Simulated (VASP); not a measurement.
HfO₂: single-point calculation

System: HfO₂ (6 atoms in the cell).
Method: Kohn-Sham DFT of a periodic cell, PBEsol, VASP PAW PBE potentials, minimal, no spin polarisation (VASP 6.6.1).

The structure derives from a Materials Project entry. It belongs to a series of runs on one base structure; here: grid = ENCUT=450 k=5x5x3 ISMEAR=0 SIGMA=0.05 PREC=Normal EDIFF=0.0001 LREAL=Auto ADDGRID=False LASPH=True; atoms moved at random by about 0.1 A.

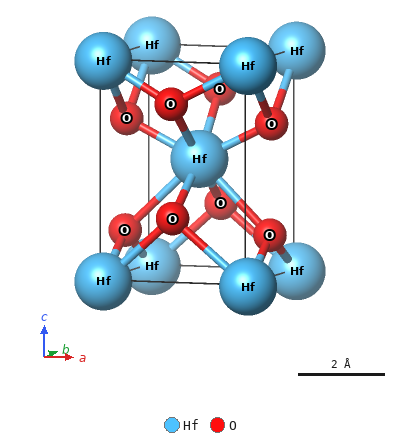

**Figure 1.** The structure (ball-and-stick view of the cell of the calculation, seen slightly off an axis).

### INCAR
```
SYSTEM = HfO2
ADDGRID = .False. ; ALGO = Normal
EDIFF = 1E-4 ; ENCUT = 450
GGA = PS ; ISIF = 2
ISMEAR = 0 ; LASPH = .True.
LCHARG = .False. ; LREAL = Auto
LWAVE = .False. ; NBANDS = 25
NELM = 100 ; PREC = Normal
SIGMA = 0.05
```

### KPOINTS
```
k-points
0
Gamma
  5 5 3
  0 0 0
```

### POSCAR
```
HfO2
1.0
    3.5580193300      0.0000000000      0.0000000000
    0.0000000000      3.5580193300      0.0000000000
    0.0000000000      0.0000000000      5.1718612100
Hf O
2 4
Direct
    0.0226280000     -0.0066210000     -0.0069090000
    0.5161010000      0.5004440000      0.5249930000
    0.0036690000      0.4999810000      0.1905100000
    0.5059860000     -0.0222770000      0.2905630000
    0.4907060000     -0.0036530000      0.8070900000
    0.0124450000      0.5068340000      0.6957280000
```

Run on 1 thread of AMD EPYC (Zen 5), 192 GiB of memory available, shared host.

Command:
```bash
cat potpaw_PBE.64/Hf/POTCAR potpaw_PBE.64/O/POTCAR > POTCAR
mpirun -np 1 vasp_std > vasp.out
```

### OSZICAR
```
N       E                     dE             d eps       ncg     rms          rms(c)
DAV:   1     0.128772574647E+03    0.12877E+03   -0.14921E+04  1900   0.106E+03
DAV:   2    -0.642958803368E+02   -0.19307E+03   -0.18365E+03  2755   0.245E+02
DAV:   3    -0.731589126022E+02   -0.88630E+01   -0.88140E+01  2544   0.537E+01
DAV:   4    -0.732293356531E+02   -0.70423E-01   -0.70391E-01  2342   0.531E+00
DAV:   5    -0.732303274089E+02   -0.99176E-03   -0.99158E-03  2552   0.574E-01    0.380E+01
DAV:   6    -0.634799629292E+02    0.97504E+01   -0.38776E+01  2150   0.342E+01    0.185E+01
DAV:   7    -0.631121857413E+02    0.36778E+00   -0.10049E+00  2472   0.653E+00    0.922E+00
DAV:   8    -0.629576292498E+02    0.15456E+00   -0.18105E-01  2342   0.314E+00    0.424E-01
DAV:   9    -0.629571466946E+02    0.48256E-03   -0.94339E-03  2550   0.576E-01    0.281E-01
DAV:  10    -0.629569739229E+02    0.17277E-03   -0.15377E-03  2368   0.289E-01    0.962E-02
DAV:  11    -0.629569707274E+02    0.31955E-05   -0.21170E-04  2030   0.112E-01
   1 F= -.62956971E+02 E0= -.62956971E+02  d E =-.745893E-11
```

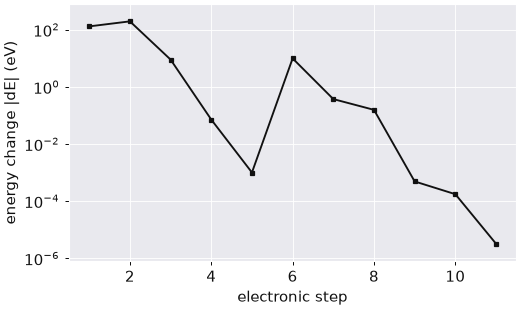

**Figure 2.** Convergence of the self-consistent field: energy change |dE| against the electronic step. It takes 11 electronic steps. The density is held fixed in the first few steps, and dE rises again when its update begins.

### Parts of OUTCAR
```
SYSTEM = HfO2
   EDIFF = 1E-4
   ENCUT = 450
   GGA = PS
   ISIF = 2
   ISMEAR = 0
   LASPH = .True.
   LREAL = Auto
   NELM = 100
   PREC = Normal

 Found     38 irreducible k-points:

 Following reciprocal coordinates:
            Coordinates               Weight
  0.000000  0.000000  0.000000      1.000000
  0.200000  0.000000  0.000000      2.000000
  0.000000  0.200000  0.000000      2.000000
  0.400000  0.000000  0.000000      2.000000
  0.000000  0.400000  0.000000      2.000000
  0.200000  0.200000  0.000000      2.000000
   k-points           NKPTS =     38   k-points in BZ     NKDIM =     38   number of bands    NBANDS=     25
   number of dos      NEDOS =    301   number of ions     NIONS =      6
   total plane-waves  NPLWV =   9072
   dimension x,y,z NGX =    18 NGY =   18 NGZ =   28
   dimension x,y,z NGXF=    36 NGYF=   36 NGZF=   56
   ions per type =               2   4
   NGX,Y,Z   is equivalent  to a cutoff of   8.41,  8.41,  9.00 a.u.
   NGXF,Y,Z  is equivalent  to a cutoff of  16.82, 16.82, 18.00 a.u.
 SYSTEM =  HfO2
   PREC   = normal    normal or accurate (medium, high low for compatibility)
   ISTART =      0    job   : 0-new  1-cont  2-samecut
   ICHARG =      2    charge: 1-file 2-atom 10-const
   ISPIN  =      1    spin polarized calculation?
   LNONCOLLINEAR =      F non collinear calculations
   LSORBIT =      F    spin-orbit coupling
   LASPH  =      T    aspherical Exc in radial PAW
   ENCUT  =  450.0 eV  33.07 Ry    5.75 a.u.   6.15  6.15  8.95*2*pi/ulx,y,z
   NELM   =    100;   NELMIN=  2; NELMDL= -5     # of ELM steps
   EDIFF  = 0.1E-03   stopping-criterion for ELM
   LREAL  =      T    real-space projection
   EDIFFG = 0.1E-02   stopping-criterion for IOM
   NSW    =      0    number of steps for IOM
   IBRION =     -1    ionic relax: 0-MD 1-quasi-New 2-CG
   NFREE  =      0    steps in history (QN), initial steepest desc. (CG)
   ISIF   =      2    stress and relaxation
   ISYM   =      2    0-nonsym 1-usesym 2-fastsym
   POTIM  = 0.5000    time-step for ionic-motion
   TEBEG  =    0.0;   TEEND  =   0.0 temperature during run
   PSTRESS=    0.0 pullay stress
   NELECT =      32.0000    total number of electrons
   NUPDOWN=      -1.0000    fix difference up-down
   EMIN   =  10.00;   EMAX   =-10.00  energy-range for DOS
   EFERMI =   0.00;   METHOD = LEGACY
   ISMEAR =     0;   SIGMA  =   0.05  broadening in eV -4-tet -1-fermi 0-gaus
   EFERMI_NEDOS =   21; number of points for ismear=-14 and -15
   IALGO  =     38    algorithm
   IMIX   =      4    mixing-type and parameters
     AMIX     =   0.40;   BMIX     =  1.00
     AMIX_MAG =   1.60;   BMIX_MAG =  1.00
  volume/ion in A,a.u.               =      10.91        73.64
  Fermi-wavevector in a.u.,A,eV,Ry     =   1.289546  2.436890 22.625538  1.662930
  Thomas-Fermi vector in A             =   2.421433
   LORBIT       =      0    0 simple, 1 ext, 2 COOP (PROOUT), +10 PAW based schemes
   GGA     = PS    functional components
   LHFCALC =     F    Hartree Fock is set to
   AEXX    =    0.0000 exact exchange contribution
   IVDW    =     0    specifies the selected vdW correction
   LEPSILON=     F    determine dielectric tensor
   LRPA    =     F    only Hartree local field effects (RPA)
 non-spin polarized calculation
 Gauss-broadening in eV      SIGMA  =   0.05
  energy-cutoff  :      450.00
  volume of cell :       65.47
 maximum number of plane-waves:      1425
   NGX = 13   NGY = 13   NGZ = 17

 number of electron      32.0000036 magnetization

 Free energy of the ion-electron system (eV)
  ---------------------------------------------------
  ext. energy  EPLUGINS =         0.00000000
  ---------------------------------------------------
  free energy    TOTEN  =       -62.95697073 eV

  energy without entropy =      -62.95697073  energy(sigma->0) =      -62.95697073

 E-fermi :   4.5366     XC(G=0): -11.8651     alpha+bet :-12.9591

 val. band max:        4.3219376393   @ k =   0.0000   0.0000   0.3333
 cond. band min:       8.1262668929   @ k =   0.0000   0.0000   0.0000
 fundamental gap:      3.8043292536
 Fermi energy:         4.5365838414

 k-point     1 :       0.0000    0.0000    0.0000
  band No.  band energies     occupation
      1     -14.6624      2.00000
      2     -13.2474      2.00000
      3     -12.4695      2.00000
      4     -11.3585      2.00000
      5      -1.9233      2.00000
      6      -1.3694      2.00000
      7      -1.2957      2.00000
      8      -1.1009      2.00000
      9       0.8935      2.00000
     10       1.2597      2.00000
     11       1.6459      2.00000
     12       2.4468      2.00000
     13       2.9363      2.00000
     14       3.1487      2.00000
     15       3.5555      2.00000
     16       4.2706      2.00000
     17       8.1263      0.00000
     18       8.1810      0.00000
     19       9.4330      0.00000
     20       9.6984      0.00000
     21       9.8620      0.00000
     22      11.3764      0.00000
     23      12.5164      0.00000
     24      12.5599      0.00000
     25      14.3482      0.00000

 k-point     2 :       0.2000    0.0000    0.0000
  band No.  band energies     occupation
      1     -14.3476      2.00000
      2     -13.1607      2.00000
      3     -12.4352      2.00000
      4     -11.5310      2.00000
      5      -2.0098      2.00000
      6      -1.1677      2.00000
      7      -0.8854      2.00000
      8      -0.5145      2.00000
      9       0.9331      2.00000
     10       0.9893      2.00000
     11       1.4117      2.00000
     12       1.8261      2.00000
     13       2.7370      2.00000
     14       2.9243      2.00000
     15       3.6264      2.00000
     16       3.9090      2.00000
     17       8.4725      0.00000
     18       8.9137      0.00000
     19       9.2511      0.00000
     20       9.7710      0.00000
     21      10.5051      0.00000
     22      11.2884      0.00000
     23      11.8871      0.00000
     24      12.5719      0.00000
     25      13.4561      0.00000

 k-point     3 :       0.0000    0.2000    0.0000
  band No.  band energies     occupation
      1     -14.4343      2.00000
      2     -13.3004      2.00000
      3     -12.4119      2.00000
      4     -11.4769      2.00000
      5      -1.8622      2.00000
      6      -1.2481      2.00000
      7      -1.1403      2.00000
      8      -0.3006      2.00000
      9       0.6427      2.00000
     10       1.1826      2.00000
     11       1.4269      2.00000
     12       2.0952      2.00000
     13       2.5992      2.00000
     14       3.3358      2.00000
     15       3.5303      2.00000
     16       3.6995      2.00000
     17       8.4062      0.00000
     18       8.7093      0.00000
     19       9.3864      0.00000
     20       9.7174      0.00000
     21      10.8115      0.00000
     22      11.6225      0.00000
     23      12.1172      0.00000
     24      12.5890      0.00000
     25      13.3752      0.00000

 k-point     4 :       0.4000    0.0000    0.0000
  band No.  band energies     occupation
      1     -13.6805      2.00000
      2     -13.1855      2.00000
      3     -12.2727      2.00000
      4     -11.9118      2.00000
      5      -1.1614      2.00000
      6      -0.8370      2.00000
      7      -0.4454      2.00000
      8      -0.3035      2.00000
      9       0.4817      2.00000
     10       0.7144      2.00000
     11       1.2354      2.00000
     12       1.6991      2.00000
     13       1.9642      2.00000
     14       2.5633      2.00000
     15       3.6428      2.00000
     16       3.7573      2.00000
     17       8.3470      0.00000
     18       8.6836      0.00000
     19       9.7421      0.00000
     20       9.9452      0.00000
     21      10.1732      0.00000
     22      11.1166      0.00000
     23      12.1722      0.00000
     24      12.7039      0.00000
     25      12.8154      0.00000

 k-point     5 :       0.0000    0.4000    0.0000
  band No.  band energies     occupation
      1     -13.9621      2.00000
      2     -13.5271      2.00000
      3     -12.1833      2.00000
      4     -11.7632      2.00000
      5      -1.4323      2.00000
      6      -1.2206      2.00000
      7      -0.4999      2.00000
      8       0.0809      2.00000
      9       0.4296      2.00000
     10       1.0684      2.00000
     11       1.6491      2.00000
     12       1.6771      2.00000
     13       2.4814      2.00000
     14       2.6394      2.00000
     15       3.3760      2.00000
     16       3.4999      2.00000
     17       8.6125      0.00000
     18       8.9048      0.00000
     19       9.2267      0.00000
     20       9.7535      0.00000
     21      11.2049      0.00000
     22      12.0370      0.00000
     23      12.3736      0.00000
     24      12.8744      0.00000
     25      12.9653      0.00000

 k-point     6 :       0.2000    0.2000    0.0000
  band No.  band energies     occupation
      1     -14.1360      2.00000
      2     -13.1912      2.00000
      3     -12.3871      2.00000
      4     -11.6146      2.00000
      5      -1.7461      2.00000
      6      -1.1387      2.00000
      7      -0.9858      2.00000
      8       0.1141      2.00000
      9       0.2946      2.00000
     10       0.5249      2.00000
     11       1.6832      2.00000
     12       2.0176      2.00000
     13       2.2282      2.00000
     14       3.3066      2.00000
     15       3.6131      2.00000
     16       3.9533      2.00000
     17       8.7955      0.00000
     18       8.9853      0.00000
     19       9.3482      0.00000
     20       9.6170      0.00000
     21      11.2087      0.00000
     22      11.4442      0.00000
     23      11.7253      0.00000
     24      12.4443      0.00000
     25      13.1033      0.00000

 [... further k-points ...]

------------------------ aborting loop because EDIFF is reached ----------------------------------------

  FORCE on cell =-STRESS in cart. coord.  units (eV):
  Direction    XX          YY          ZZ          XY          YZ          ZX
  --------------------------------------------------------------------------------------
  -------------------------------------------------------------------------------------
  Total        5.3616768     -3.3559265     -0.8469430      0.0990474     -0.5219909     -1.5328956
  in kB      131.2042026    -82.1220064    -20.7253223      2.4237627    -12.7735041    -37.5110909
  external PRESSURE =       9.4522913 kB  Pullay stress =       0.0000000 kB

 VOLUME and BASIS-vectors are now :
 -----------------------------------------------------------------------------
  energy-cutoff  :      450.00
  volume of cell :       65.47
      direct lattice vectors                 reciprocal lattice vectors
     3.558019330  0.000000000  0.000000000     0.281055247  0.000000000  0.000000000
     0.000000000  3.558019330  0.000000000     0.000000000  0.281055247  0.000000000
     0.000000000  0.000000000  5.171861210     0.000000000  0.000000000  0.193353990

 POSITION                                       TOTAL-FORCE (eV/Angst)
 -----------------------------------------------------------------------------------
      0.08051      3.53446      5.13613        -1.777217      0.144888      3.228126
      1.83630      1.78059      2.71519        -0.257791     -0.276668     -4.058196
      0.01305      1.77894      0.98529         0.003191     -0.776083      0.085311
      1.80031      3.47876      1.50275        -0.135559      0.961604      1.655676
      1.74594      3.54502      4.17416         2.458671      0.123787     -1.829404
      0.04428      1.80333      3.59821        -0.291294     -0.177528      0.918486
 -----------------------------------------------------------------------------------
    total drift:                                0.005169      0.002280     -0.001821

  FREE ENERGIE OF THE ION-ELECTRON SYSTEM (eV)
  ---------------------------------------------------
  free  energy   TOTEN  =       -62.9569707274 eV

  energy  without entropy=      -62.9569707274  energy(sigma->0) =      -62.95697073
```

### CONTCAR
```
HfO2
   1.00000000000000
     3.5580193300000000    0.0000000000000000    0.0000000000000000
     0.0000000000000000    3.5580193300000000    0.0000000000000000
     0.0000000000000000    0.0000000000000000    5.1718612100000003
  Hf              O
     2     4
Direct
     0.0226279999999974    0.9933789999999973    0.9930909999999997
     0.5161009999999990    0.5004440000000017    0.5249930000000020
     0.0036690000000021    0.4999809999999982    0.1905100000000033
     0.5059860000000000    0.9777229999999975    0.2905629999999988
     0.4907060000000030    0.9963470000000001    0.8070900000000023
     0.0124449999999996    0.5068339999999978    0.6957280000000026

  0.00000000E+00  0.00000000E+00  0.00000000E+00
  0.00000000E+00  0.00000000E+00  0.00000000E+00
  0.00000000E+00  0.00000000E+00  0.00000000E+00
  0.00000000E+00  0.00000000E+00  0.00000000E+00
  0.00000000E+00  0.00000000E+00  0.00000000E+00
  0.00000000E+00  0.00000000E+00  0.00000000E+00
```

### Results in brief

| quantity | value |
| --- | --- |
| outcome | converged |
| space group (tolerance 0.01 Å) | P1 (1) |
| electrons treated | 32 |
| free energy | −62.9570 eV |
| Fermi energy | 4.537 eV |
| gap on the k-point mesh | 3.80 eV |
| pressure | 0.95 GPa |
| largest force (length of the vector) | 4.076 eV/Å |
| wall time | 17 s |
| peak memory | 0.12 GiB |

### Notes

Settings chosen away from the usual ones: grid = ENCUT=450 k=5x5x3 ISMEAR=0 SIGMA=0.05 PREC=Normal EDIFF=0.0001 LREAL=Auto ADDGRID=False LASPH=True; atoms moved at random by about 0.1 A. The settings depart from the standard set-up of this series, which can bear on the numbers. Spin–orbit coupling is left out, which matters for Hf.
